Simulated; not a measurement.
Geometry relaxation of LaCuGe2 (part 1 of 2)

The run: geometry relaxation of LaCuGe2 (8 atoms in the cell). Method and program: DFT PBEsol, scalar-relativistic, plane waves, PAW, no spin polarisation.

The structure derives from a Materials Project entry. Figures and captions count atoms from 1; the log counts them from 0 in places.

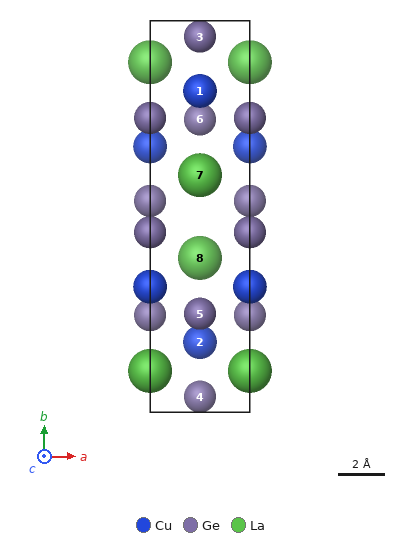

Figure 1. The starting structure (spheres-only view of the cell 2 times as large as that of the calculation, set on its symmetry axes, along the c axis; atoms are numbered from 1 in the order of the input). An atom can appear more than once, as a periodic image.

Results in brief:

| quantity | value |
| --- | --- |
| outcome | converged |
| space group (tolerance 0.01 Å) | Cmcm (63) |
| electrons treated | 116 |
| free energy | −42519.5024 eV |
| Fermi energy | 13.241 eV |
| gap on the k-point mesh | none (metallic) |
| pressure | 0.01 GPa |
| final volume | 155.84 Å³ |
| largest force (length of the vector) at the end | 0.002 eV/Å |
| final cell | a = 8.828 Å, b = 8.828 Å, c = 4.210 Å, α = 90.00°, β = 90.00°, γ = 151.64° |
| hardware | 8 threads of Intel Xeon (Granite Rapids), 32 GiB of memory available, shared host |
| wall time | 44 s (CPU time 5.4 min) |
| peak memory | 1.5 GiB |

Input file:
```yaml
crystal:
  lattice:
    - [2.20724065, -8.65654126, 0.0]
    - [2.20724065, 8.65654126, 0.0]
    - [0.0, 0.0, 4.24483366]
  atoms:
    - { symbol: Cu, position: [0.67908006, 0.32091994, 0.75] }
    - { symbol: Cu, position: [0.32091994, 0.67908006, 0.25] }
    - { symbol: Ge, position: [0.54008796, 0.45991204, 0.75] }
    - { symbol: Ge, position: [0.45991204, 0.54008796, 0.25] }
    - { symbol: Ge, position: [0.24808022, 0.75191978, 0.75] }
    - { symbol: Ge, position: [0.75191978, 0.24808022, 0.25] }
    - { symbol: La, position: [0.8942955, 0.1057045, 0.75] }
    - { symbol: La, position: [0.1057045, 0.8942955, 0.25] }
basis:
  ecutwfc: 420
kpoints:
  mp_grid: { grid: [8, 8, 8] }
hamiltonian:
  xc: pbesol
scf:
  occupations: { method: gaussian, width: 0.05 }
output:
  forces: true
  stress: true
  eigenvalues: true
relax:
  adjacent_minimum: "off"
  f_tol: 0.005
  max_steps: 80
  cell: { stress_tol: 0.05 }
```

Command:
```bash
dft run input.yaml --threads 8 --pin off --max-ram 14336MiB --backend cpu --events-out ev --progress --plain --runs-dir out
```

Log:
```
basis.fft_grid_basis auto: the FFT boxes are laid along the combinations [[1, 1, 0], [0, 1, 0], [0, 0, 1]] of the cell's own vectors, 4.414, 8.934 and 4.245 Å long. The dense box has 30×60×30 points. Along the cell's own vectors, as sized, it would have 60×60×30, 2.00 times as many. Of the 8 symmetry operations that the crystal satisfies within crystal.symmetry.tolerance (time reversal apart; of a slab, those that keep its plane) the dense box along the cell's own vectors carries 8, and the one as laid loses 4 of those. basis.fft_grid_basis: typed keeps the cell's own vectors: state it where this run's energies or levels are differenced outside the engine with another run's, or held beside a run that keeps those vectors.
Engine: dft, x86_64-unknown-linux-gnu
Pseudopotentials: kind: paw
Pseudopotential: Cu, paw, valence charge 19, recommended cutoff 420 eV (normal), Cu.paw
Pseudopotential: Ge, paw, valence charge 14, recommended cutoff 420 eV (normal), Ge.paw
Pseudopotential: La, paw, valence charge 11, recommended cutoff 420 eV (normal), La.paw
Functional definition: PBEsol
  exchange = pbesol_x
  correlation = pbesol_c
Crystal: 8 atoms, lattice volume = 162.213 Å³
Basis set: ecut = 420 eV, 3173 PW (Γ), FFT grids on a1+a2, a2, a3, exchange–correlation on 60×120×60 points (8 copies of the dense FFT grid, shifted against one another)
Bands: 70, of which v1, the nominal top of the filled ones, is band 58 counted from 1 (57 counted from 0)
Symmetry: 8 space group operations
Space group: Cmcm (ITA 63), of the structure as read, at distance tolerance 5.5e-5 Å
k-points: 105 of 512
Non-local potential: Cu, projectors of the file, l = 0: 3, l = 1: 2, l = 2: 3, l = 3: 1
Non-local potential: Ge, projectors of the file, l = 0: 2, l = 1: 2, l = 2: 3, l = 3: 1
Non-local potential: La, projectors of the file, l = 0: 3, l = 1: 2, l = 2: 2, l = 3: 3
PAW form: soft (Blöchl's): semilocal exchange-correlation on the pseudo side does not see the compensation charge
PAW frozen core: Cu, regenerated for the run's functional, and the local potential with it (the file was generated under x = pbe(κ = 0.804, μ = 0.2195149727645171), c = pbe(β = 0.06672455060314922))
PAW frozen core: Ge, regenerated for the run's functional, and the local potential with it (the file was generated under x = pbe(κ = 0.804, μ = 0.2195149727645171), c = pbe(β = 0.06672455060314922))
PAW frozen core: La, regenerated for the run's functional, and the local potential with it (the file was generated under x = pbe(κ = 0.804, μ = 0.2195149727645171), c = pbe(β = 0.06672455060314922))
PAW one-centre angular grid: Cu, 590 points (default); XC on 64 Gauss nodes
PAW one-centre angular grid: Ge, 590 points (default); XC on 64 Gauss nodes
PAW one-centre angular grid: La, 590 points (default); XC on 64 Gauss nodes
Initial density: superposition of atomic densities (neutral atoms: chi_scale 0, normalization atom), corrected by the library's trained network
Initial wavefunctions: pseudopotential atomic-orbital guess
Functional: x = pbesol(κ = 0.804, μ = 0.12345679012345678), c = pbesol(β = 0.046)
SCF iter   1: F=—  HF=-42519.449663 eV  |F-HF|=—  |Δ(HF+E_count)|=         —  Δρ=9.40e-3  dr2=9.08e-2  ethr=1.77e-3  ⟨swp⟩=5.6  Hψ=27152  notcnv=0
preconditioner: auto → Kerker (q_TF=auto, 2.580 Å⁻¹)  [metal: Δε(μ)=0.009 eV  Ē_g=15.663 eV  σ=0.050 eV  W_gap=0.10  n_scr=44 (ndim 8)  ℏωp=28.6 eV  f_vac=0.000  D(μ)=2.75/eV (n_scr^D=14)]
SCF iter   2: F=—  HF=-42519.454704 eV  |F-HF|=—  |Δ(HF+E_count)|=   5.04e-3  Δρ=9.65e-3  dr2=1.24e-1  ethr=7.83e-5  ⟨swp⟩=2.7  Hψ=15752  notcnv=0  defer=500
SCF iter   3: F=—  HF=-42519.433720 eV  |F-HF|=—  |Δ(HF+E_count)|=   2.10e-2  Δρ=1.65e-3  dr2=8.40e-3  ethr=7.83e-5  ⟨swp⟩=2.0  Hψ=12314  notcnv=0  defer=500
SCF iter   4: F=—  HF=-42519.432711 eV  |F-HF|=—  |Δ(HF+E_count)|=   1.01e-3  Δρ=9.72e-4  dr2=1.88e-3  ethr=7.25e-6  ⟨swp⟩=2.0  Hψ=12146  notcnv=0  defer=500
SCF iter   5: F=—  HF=-42519.432380 eV  |F-HF|=—  |Δ(HF+E_count)|=   3.31e-4  Δρ=3.64e-4  dr2=1.85e-4  ethr=1.62e-6  ⟨swp⟩=2.0  Hψ=12275  notcnv=0  defer=500
SCF iter   6: F=—  HF=-42519.432354 eV  |F-HF|=—  |Δ(HF+E_count)|=   2.68e-5  Δρ=1.06e-4  dr2=2.03e-5  ethr=1.60e-7  ⟨swp⟩=2.2  Hψ=11887  notcnv=0  defer=500
SCF iter   7: F=—  HF=-42519.432324 eV  |F-HF|=—  |Δ(HF+E_count)|=   2.99e-5  Δρ=4.73e-5  dr2=5.46e-6  ethr=1.75e-8  ⟨swp⟩=2.1  Hψ=11551  notcnv=0  defer=216
SCF iter   8: F=—  HF=-42519.432323 eV  |F-HF|=—  |Δ(HF+E_count)|=   8.26e-7  Δρ=1.54e-5  dr2=2.65e-7  ethr=4.71e-9  ⟨swp⟩=2.0  Hψ=10079  notcnv=0  defer=216
SCF iter   9: F=—  HF=-42519.432323 eV  |F-HF|=—  |Δ(HF+E_count)|=   2.91e-8  Δρ=1.17e-5  dr2=1.35e-7  ethr=8.62e-11  ⟨swp⟩=10.4  Hψ=34981  notcnv=0
SCF iter  10: F=-42519.432323 eV  HF=-42519.432323 eV  |F-HF|=2.39e-8  |Δ(HF+E_count)|=   3.28e-8  Δρ=2.79e-6  dr2=1.33e-8  ethr=8.62e-11  ⟨swp⟩=4.0  Hψ=26070  notcnv=0
SCF 1 converged in 10 iterations: F = -42519.432323 eV  dr2 = 1.33e-8
  greatest PAW one-centre occupation: 1.000 electrons in one spin orbital (limit 2), on the Cu atom at site 1 (counted from 0), in its partial waves of l = 0
relax step   1: F+E_penalty+E_count = -42519.43232276 eV  Δ(F+E_penalty+E_count) = +0.000e0 eV  max|allowed force component| = 4.331e-2 eV/Å  Δτ_max = 0.0000 Å  P = -3.312 GPa  Ω = 162.213 Å³  (10 SCF iters, dr2 threshold 1.00e-7 eV, accepted)
Crystal: 8 atoms, lattice volume = 155.029 Å³
Basis set: ecut = 420 eV, 3009 PW (Γ), FFT grids on a1+a2, a2, a3, exchange–correlation on 60×120×60 points (8 copies of the dense FFT grid, shifted against one another)
Initial density: handed on by an earlier stage of this run
Initial wavefunctions: those handed on with the density
iter 1 solved again at ethr=4.88e-4 eV; its pass at ethr=3.10e-3 eV (dr2=5.66e-1 eV) is discarded
SCF iter   1: F=—  HF=-42519.570928 eV  |F-HF|=—  |Δ(HF+E_count)|=         —  Δρ=1.62e-2  dr2=5.72e-1  ethr=4.88e-4  ⟨swp⟩=1.3  Hψ=36787  notcnv=0  defer=3
preconditioner: auto → Kerker (q_TF=auto, 2.600 Å⁻¹)  [metal: Δε(μ)=0.043 eV  Ē_g=15.731 eV  σ=0.050 eV  W_gap=0.42  n_scr=44 (ndim 8)  ℏωp=29.2 eV  f_vac=0.000  D(μ)=1.13/eV (n_scr^D=2)]
SCF iter   2: F=—  HF=-42519.521437 eV  |F-HF|=—  |Δ(HF+E_count)|=   4.95e-2  Δρ=3.40e-3  dr2=8.93e-2  ethr=4.88e-4  ⟨swp⟩=2.2  Hψ=11170  notcnv=0
SCF iter   3: F=—  HF=-42519.508778 eV  |F-HF|=—  |Δ(HF+E_count)|=   1.27e-2  Δρ=3.10e-3  dr2=6.38e-2  ethr=7.70e-5  ⟨swp⟩=2.2  Hψ=14301  notcnv=0  defer=171
SCF iter   4: F=—  HF=-42519.502400 eV  |F-HF|=—  |Δ(HF+E_count)|=   6.38e-3  Δρ=1.01e-3  dr2=3.65e-3  ethr=5.50e-5  ⟨swp⟩=2.1  Hψ=8578  notcnv=0  defer=171
SCF iter   5: F=—  HF=-42519.502197 eV  |F-HF|=—  |Δ(HF+E_count)|=   2.03e-4  Δρ=2.19e-4  dr2=3.18e-4  ethr=3.14e-6  ⟨swp⟩=2.1  Hψ=11882  notcnv=0  defer=172
SCF iter   6: F=—  HF=-42519.502140 eV  |F-HF|=—  |Δ(HF+E_count)|=   5.73e-5  Δρ=1.11e-4  dr2=6.44e-5  ethr=2.74e-7  ⟨swp⟩=2.1  Hψ=12106  notcnv=0  defer=379
SCF iter   7: F=—  HF=-42519.502142 eV  |F-HF|=—  |Δ(HF+E_count)|=   2.20e-6  Δρ=8.01e-5  dr2=9.83e-6  ethr=5.55e-8  ⟨swp⟩=2.0  Hψ=12252  notcnv=0  defer=428
SCF iter   8: F=—  HF=-42519.502138 eV  |F-HF|=—  |Δ(HF+E_count)|=   4.35e-6  Δρ=2.14e-5  dr2=1.38e-6  ethr=8.48e-9  ⟨swp⟩=2.0  Hψ=12461  notcnv=0  defer=443
SCF iter   9: F=-42519.502138 eV  HF=-42519.502138 eV  |F-HF|=6.81e-8  |Δ(HF+E_count)|=   4.99e-8  Δρ=5.25e-6  dr2=1.05e-7  ethr=6.90e-10  ⟨swp⟩=11.1  Hψ=36577  notcnv=0
SCF 2 converged in 9 iterations: F = -42519.502138 eV  dr2 = 1.05e-7
relax step   2: F+E_penalty+E_count = -42519.50213772 eV  Δ(F+E_penalty+E_count) = -6.981e-2 eV  max|allowed force component| = 7.175e-2 eV/Å  Δτ_max = 0.0199 Å  P = +0.474 GPa  Ω = 155.029 Å³  energy of the carried Pulay correction = +1.376e-3 eV  (9 SCF iters, dr2 threshold 8.00e-7 eV, accepted)
Crystal: 8 atoms, lattice volume = 155.889 Å³
Basis set: ecut = 420 eV, 3041 PW (Γ), FFT grids on a1+a2, a2, a3, exchange–correlation on 60×120×60 points (8 copies of the dense FFT grid, shifted against one another)
iter 1 solved again at ethr=1.39e-5 eV; its pass at ethr=3.10e-3 eV (dr2=1.61e-2 eV) is discarded
SCF iter   1: F=—  HF=-42519.505226 eV  |F-HF|=—  |Δ(HF+E_count)|=         —  Δρ=2.07e-3  dr2=1.57e-2  ethr=1.39e-5  ⟨swp⟩=1.1  Hψ=28927  notcnv=0
preconditioner: auto → Kerker (q_TF=auto, 2.597 Å⁻¹)  [metal: Δε(μ)=0.010 eV  Ē_g=15.880 eV  σ=0.050 eV  W_gap=0.12  n_scr=44 (ndim 8)  ℏωp=29.1 eV  f_vac=0.000  D(μ)=2.58/eV (n_scr^D=14)]
SCF iter   2: F=—  HF=-42519.504743 eV  |F-HF|=—  |Δ(HF+E_count)|=   4.83e-4  Δρ=2.06e-3  dr2=4.90e-3  ethr=1.35e-5  ⟨swp⟩=2.0  Hψ=11601  notcnv=0
SCF iter   3: F=—  HF=-42519.503876 eV  |F-HF|=—  |Δ(HF+E_count)|=   8.67e-4  Δρ=4.41e-4  dr2=3.02e-3  ethr=4.23e-6  ⟨swp⟩=2.0  Hψ=11520  notcnv=0
SCF iter   4: F=—  HF=-42519.503591 eV  |F-HF|=—  |Δ(HF+E_count)|=   2.85e-4  Δρ=2.75e-4  dr2=5.03e-4  ethr=2.60e-6  ⟨swp⟩=1.4  Hψ=7434  notcnv=0
SCF iter   5: F=—  HF=-42519.503530 eV  |F-HF|=—  |Δ(HF+E_count)|=   6.13e-5  Δρ=7.30e-5  dr2=1.32e-5  ethr=4.34e-7  ⟨swp⟩=2.0  Hψ=10819  notcnv=0
SCF iter   6: F=—  HF=-42519.503524 eV  |F-HF|=—  |Δ(HF+E_count)|=   6.28e-6  Δρ=5.07e-5  dr2=4.19e-6  ethr=1.13e-8  ⟨swp⟩=2.0  Hψ=13260  notcnv=0
SCF iter   7: F=—  HF=-42519.503524 eV  |F-HF|=—  |Δ(HF+E_count)|=   4.25e-7  Δρ=2.38e-5  dr2=1.59e-6  ethr=3.62e-9  ⟨swp⟩=2.0  Hψ=10334  notcnv=0
SCF iter   8: F=-42519.503524 eV  HF=-42519.503524 eV  |F-HF|=5.93e-8  |Δ(HF+E_count)|=   2.56e-7  Δρ=8.21e-6  dr2=9.44e-8  ethr=6.90e-10  ⟨swp⟩=7.5  Hψ=33777  notcnv=0
SCF 3 converged in 8 iterations: F = -42519.503524 eV  dr2 = 9.44e-8
relax step   3: F+E_penalty+E_count = -42519.50352379 eV  Δ(F+E_penalty+E_count) = -1.386e-3 eV  max|allowed force component| = 2.151e-2 eV/Å  Δτ_max = 0.0044 Å  P = -0.028 GPa  Ω = 155.889 Å³  energy of the carried Pulay correction = +1.208e-3 eV  (8 SCF iters, dr2 threshold 8.00e-7 eV, accepted)
Crystal: 8 atoms, lattice volume = 155.843 Å³
Basis set: ecut = 420 eV, 3025 PW (Γ), FFT grids on a1+a2, a2, a3, exchange–correlation on 60×120×60 points (8 copies of the dense FFT grid, shifted against one another)
iter 1 solved again at ethr=4.37e-7 eV; its pass at ethr=3.10e-3 eV (dr2=5.07e-4 eV) is discarded
SCF iter   1: F=—  HF=-42519.503742 eV  |F-HF|=—  |Δ(HF+E_count)|=         —  Δρ=3.08e-4  dr2=5.10e-4  ethr=4.37e-7  ⟨swp⟩=2.1  Hψ=34130  notcnv=0
preconditioner: auto → Kerker (q_TF=auto, 2.597 Å⁻¹)  [metal: Δε(μ)=0.002 eV  Ē_g=15.858 eV  σ=0.050 eV  W_gap=0.02  n_scr=44 (ndim 8)  ℏωp=29.1 eV  f_vac=0.000  D(μ)=2.48/eV (n_scr^D=14)]
SCF iter   2: F=—  HF=-42519.503726 eV  |F-HF|=—  |Δ(HF+E_count)|=   1.58e-5  Δρ=2.71e-4  dr2=1.56e-4  ethr=4.37e-7  ⟨swp⟩=2.0  Hψ=9061  notcnv=0
SCF iter   3: F=—  HF=-42519.503712 eV  |F-HF|=—  |Δ(HF+E_count)|=   1.36e-5  Δρ=2.07e-4  dr2=1.61e-4  ethr=1.34e-7  ⟨swp⟩=2.0  Hψ=13399  notcnv=0
SCF iter   4: F=—  HF=-42519.503694 eV  |F-HF|=—  |Δ(HF+E_count)|=   1.83e-5  Δρ=4.45e-5  dr2=4.23e-6  ethr=1.34e-7  ⟨swp⟩=2.0  Hψ=8753  notcnv=0
SCF iter   5: F=—  HF=-42519.503664 eV  |F-HF|=—  |Δ(HF+E_count)|=   3.04e-5  Δρ=2.12e-5  dr2=7.04e-7  ethr=3.64e-9  ⟨swp⟩=2.0  Hψ=12935  notcnv=0
SCF iter   6: F=—  HF=-42519.503663 eV  |F-HF|=—  |Δ(HF+E_count)|=   2.15e-7  Δρ=7.66e-6  dr2=1.05e-7  ethr=6.07e-10  ⟨swp⟩=2.0  Hψ=12713  notcnv=0
SCF iter   7: F=—  HF=-42519.503663 eV  |F-HF|=—  |Δ(HF+E_count)|=   1.66e-8  Δρ=6.40e-6  dr2=6.59e-8  ethr=3.05e-11  ⟨swp⟩=7.6  Hψ=30337  notcnv=0
SCF iter   8: F=-42519.503663 eV  HF=-42519.503663 eV  |F-HF|=3.86e-10  |Δ(HF+E_count)|=   1.11e-8  Δρ=1.17e-6  dr2=1.89e-9  ethr=3.05e-11  ⟨swp⟩=3.1  Hψ=27617  notcnv=0
SCF 4 converged in 8 iterations: F = -42519.503663 eV  dr2 = 1.89e-9
relax step   4: F+E_penalty+E_count = -42519.50366332 eV  Δ(F+E_penalty+E_count) = -1.395e-4 eV  max|allowed force component| = 1.646e-3 eV/Å  Δτ_max = 0.0016 Å  P = +0.006 GPa  Ω = 155.843 Å³  energy of the carried Pulay correction = +1.217e-3 eV  (8 SCF iters, dr2 threshold 3.53e-8 eV, accepted)
Initial wavefunctions: pseudopotential atomic-orbital guess (no wavefunctions were taken with the density)
iter 1 solved again at ethr=1.60e-7 eV; its pass at ethr=3.10e-3 eV (dr2=1.86e-4 eV) is discarded
SCF iter   1: F=—  HF=-42519.502398 eV  |F-HF|=—  |Δ(HF+E_count)|=         —  Δρ=4.32e-5  dr2=3.95e-7  ethr=1.60e-7  ⟨swp⟩=4.0  Hψ=49266  notcnv=0
preconditioner: auto → Kerker (q_TF=auto, 2.597 Å⁻¹)  [metal: Δε(μ)=0.006 eV  Ē_g=15.860 eV  σ=0.050 eV  W_gap=0.07  n_scr=44 (ndim 8)  ℏωp=29.1 eV  f_vac=0.000  D(μ)=2.52/eV (n_scr^D=14)]
SCF iter   2: F=—  HF=-42519.502375 eV  |F-HF|=—  |Δ(HF+E_count)|=   2.25e-5  Δρ=5.58e-5  dr2=3.60e-6  ethr=3.41e-10  ⟨swp⟩=3.0  Hψ=16177  notcnv=0
SCF iter   3: F=—  HF=-42519.502375 eV  |F-HF|=—  |Δ(HF+E_count)|=   9.78e-9  Δρ=3.40e-5  dr2=7.03e-7  ethr=3.41e-10  ⟨swp⟩=2.0  Hψ=13466  notcnv=0
SCF iter   4: F=—  HF=-42519.502375 eV  |F-HF|=—  |Δ(HF+E_count)|=   2.50e-7  Δρ=9.72e-6  dr2=1.13e-7  ethr=3.41e-10  ⟨swp⟩=2.0  Hψ=13439  notcnv=0
SCF iter   5: F=—  HF=-42519.502375 eV  |F-HF|=—  |Δ(HF+E_count)|=   2.26e-8  Δρ=3.45e-6  dr2=7.77e-9  ethr=9.76e-11  ⟨swp⟩=2.0  Hψ=13125  notcnv=0
SCF iter   6: F=—  HF=-42519.502375 eV  |F-HF|=—  |Δ(HF+E_count)|=   5.22e-9  Δρ=1.15e-6  dr2=1.25e-9  ethr=6.70e-12  ⟨swp⟩=2.0  Hψ=13448  notcnv=0
SCF iter   7: F=-42519.502375 eV  HF=-42519.502375 eV  |F-HF|=4.37e-11  |Δ(HF+E_count)|=  4.95e-10  Δρ=1.52e-7  dr2=4.59e-11  ethr=1.00e-12  ⟨swp⟩=4.8  Hψ=35757  notcnv=0
SCF 5 converged in 7 iterations: F = -42519.502375 eV  dr2 = 4.59e-11
relax step   5: F+E_penalty+E_count = -42519.50237516 eV  Δ(F+E_penalty+E_count) = +1.288e-3 eV  max|allowed force component| = 1.518e-3 eV/Å  Δτ_max = 0.0000 Å  P = +0.011 GPa  Ω = 155.843 Å³  stress off target by 4.28e-2 GPa  SCF on the basis re-selected at this cell (its energy is not comparable with the rows above)  (7 SCF iters)
```

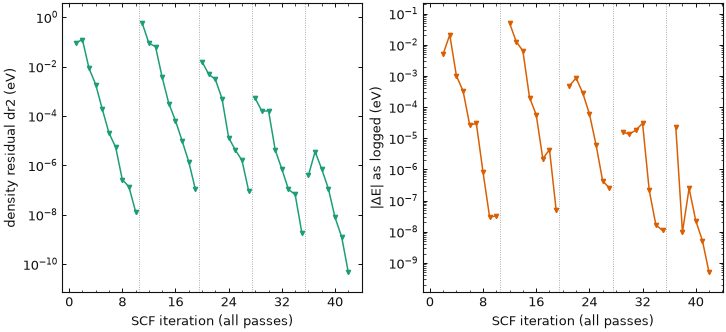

Figure 2. Convergence of the self-consistent field: density residual dr2 and size of the energy change against the SCF iteration. The dotted lines part the SCF passes of the relaxation: geometry steps, rejected trials and re-solves on a re-selected basis. The 5 passes take 7 to 10 iterations each, 42 in all.
